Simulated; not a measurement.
## Single-point calculation, with input and output: C₂H₂BO

System: C₂H₂BO, multiplicity 2, SMILES B#CO[CH2].
Method: UKS PBE-D4/def2-TZVPP.

The geometry is a minimum found at another level. The geometry comes from this level: PBE0-D4/def2-TZVP.

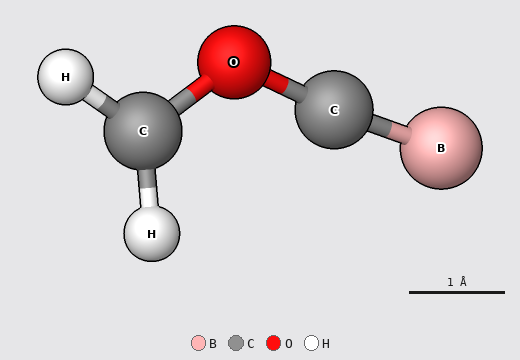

Fig. 1: The input geometry (ball-and-stick view, seen at a tilt). Bond lengths as drawn: B–C 1.34 Å, C–H 1.08 Å and C–O 1.29 to 1.32 Å.

Input
```yaml
crystal:
  periodic: [false, false, false]
  atoms:
    - {symbol: B, position_ang: [0.087625, -2.331894, 1.027913]}
    - {symbol: C, position_ang: [0.291997, -1.192728, 0.361028]}
    - {symbol: O, position_ang: [0.587558, -0.145577, -0.323708]}
    - {symbol: C, position_ang: [-0.148761, 0.950533, -0.343650]}
    - {symbol: H, position_ang: [0.236411, 1.739994, -0.968065]}
    - {symbol: H, position_ang: [-1.054840, 0.979671, 0.246492]}
basis:
  gaussian: {orbitals: def2-TZVPP}
magnetization: {spin_polarized: true, initial_magnetization: 1}
hamiltonian: {xc: pbe, dispersion: d4}
```

Hardware: 2 threads of Arm Neoverse V1, 23 GiB of memory available, shared host.

Run as:
```bash
dft run in.yaml --threads 2 --pin off --events-out ev --progress --plain --max-ram 4352MiB
```

The program's output
```
Functional definition: PBE
  name "PBE"
  cite "Perdew, Burke & Ernzerhof, Phys. Rev. Lett. 77, 3865 (1996) doi:10.1103/PhysRevLett.77.3865"
  parent pbe
  parameter kappa = 0.804
  parameter beta = 0.06672455060314922
  exchange = pbe_x(kappa = kappa, mu = beta*pi^2/3)
  correlation = pbe_c(beta = beta)
798 factors; their error is unknown
mean field evaluation 1: about -4809.5962 eV, gradient 4.2e1 eV
mean field evaluation 2: about -4777.0299 eV, gradient 7.1e1 eV
mean field evaluation 4: about -4813.4307 eV, gradient 2.7e1 eV
mean field evaluation 8: about -4818.5321 eV, gradient 6.1e-1 eV
mean field evaluation 16: about -4818.5448 eV, gradient 5.9e-3 eV
mean field evaluation 32: about -4818.4959 eV, gradient 1.1e0 eV
mean field -4818.54475435 eV, -177.0782535953 hartree, gradient 3.6e-5 eV, S^2 0.991090; 8 other end points of the search recorded, 0 dependent functions left out
reference -4818.54479164 eV, -177.0782549657 hartree; 14, 13 occupied and 138, 139 virtual orbitals, 798 factors
Total energy: -4818.64018452 eV, -177.0817605893 hartree
```

Key numbers

```json
{"quantity": "outcome", "value": "converged"}
{"quantity": "total energy", "value": "−4818.6402 eV"}
{"quantity": "mean-field energy", "value": "−4818.5448 eV"}
{"quantity": "dispersion energy", "value": "−0.0954 eV"}
{"quantity": "⟨S²⟩", "value": "0.991"}
{"quantity": "SCF solution under orbital rotations", "value": "stable"}
{"quantity": "wall time", "value": "6.5 s (CPU time 12 s)"}
{"quantity": "peak memory", "value": "0.29 GiB"}
```

Notes

⟨S²⟩ is 0.99 against 0.75 for a pure state: the solution is spin-contaminated.
